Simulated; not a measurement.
# CH₃AlFIO: single-point calculation

The run: single-point calculation of CH₃AlFIO. Method and program: RKS RPBE-d3bjatm/def2-SVP.

The geometry comes from this level: PBE0-D4/def2-TZVP.

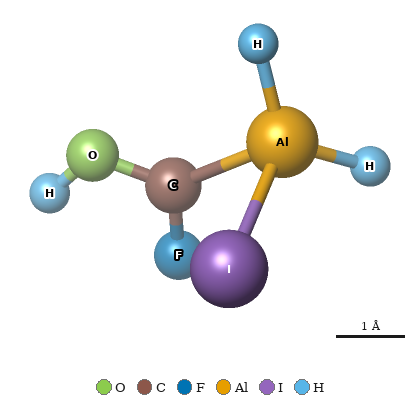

*The input geometry (ball-and-stick view, seen at a tilt). Sticks mark near contacts.*

Results in brief

| quantity | value |
| --- | --- |
| outcome | converged |
| total energy | −20542.8411 eV |
| mean-field energy | −20541.6350 eV |
| dispersion energy | −1.2061 eV |
| SCF solution under orbital rotations | stable |
| hardware | 4 threads of Arm Neoverse V1, 23 GiB of memory available, shared host |
| wall time | 2.7 s (CPU time 9.9 s) |
| peak memory | 0.29 GiB |

Input
```yaml
crystal:
  periodic: [false, false, false]
  atoms:
    - {symbol: O, position_ang: [-0.058417, 1.023178, 1.419964]}
    - {symbol: C, position_ang: [0.460487, 0.239333, 0.553997]}
    - {symbol: F, position_ang: [1.752683, 0.406255, 0.468569]}
    - {symbol: Al, position_ang: [-0.585314, -1.009716, -0.745094]}
    - {symbol: I, position_ang: [-0.470533, 1.046242, -2.290548]}
    - {symbol: H, position_ang: [0.589620, 1.651951, 1.789708]}
    - {symbol: H, position_ang: [-2.012538, -1.246951, -0.102744]}
    - {symbol: H, position_ang: [0.416313, -2.167392, -1.149650]}
basis:
  gaussian: {orbitals: def2-SVP}
hamiltonian: {xc: {name: RPBE}, dispersion: d3bjatm}
accuracy: high
```

Launched with:
```bash
dft run in.yaml --threads 4 --pin off --events-out ev --progress --plain --max-ram 10444MiB
```

The program's output
```
Functional definition: RPBE
  name "RPBE"
  cite "Hammer, Hansen & Nørskov, Phys. Rev. B 59, 7413 (1999) doi:10.1103/PhysRevB.59.7413"
  cite "Perdew, Burke & Ernzerhof, Phys. Rev. Lett. 77, 3865 (1996) doi:10.1103/PhysRevLett.77.3865"
  parameter kappa = 0.804
  parameter beta = 0.06672455060314922
  exchange = rpbe_x(kappa = kappa, mu = beta*pi^2/3)
  correlation = pbe_c(beta = beta)
2310 factors; integrals over basis functions are off by at most 9.7e-9 eV
mean field evaluation 1: about -20538.6085 eV, gradient 3.8e1 eV
mean field evaluation 2: about -20531.2288 eV, gradient 7.5e1 eV
mean field evaluation 4: about -20541.6077 eV, gradient 4.7e0 eV
mean field evaluation 8: about -20541.6347 eV, gradient 3.5e-1 eV
mean field evaluation 16: about -20541.6350 eV, gradient 6.1e-5 eV
mean field -20541.63504057 eV, -754.8911641208 hartree, gradient 1.8e-8 eV, S^2 0.000000; 0 other end points of the search recorded, 0 dependent functions left out
reference -20541.63504419 eV, -754.8911642536 hartree; 32, 32 occupied and 69, 69 virtual orbitals, 2310 factors
Total energy: -20542.84110039 eV, -754.9354860015 hartree
```
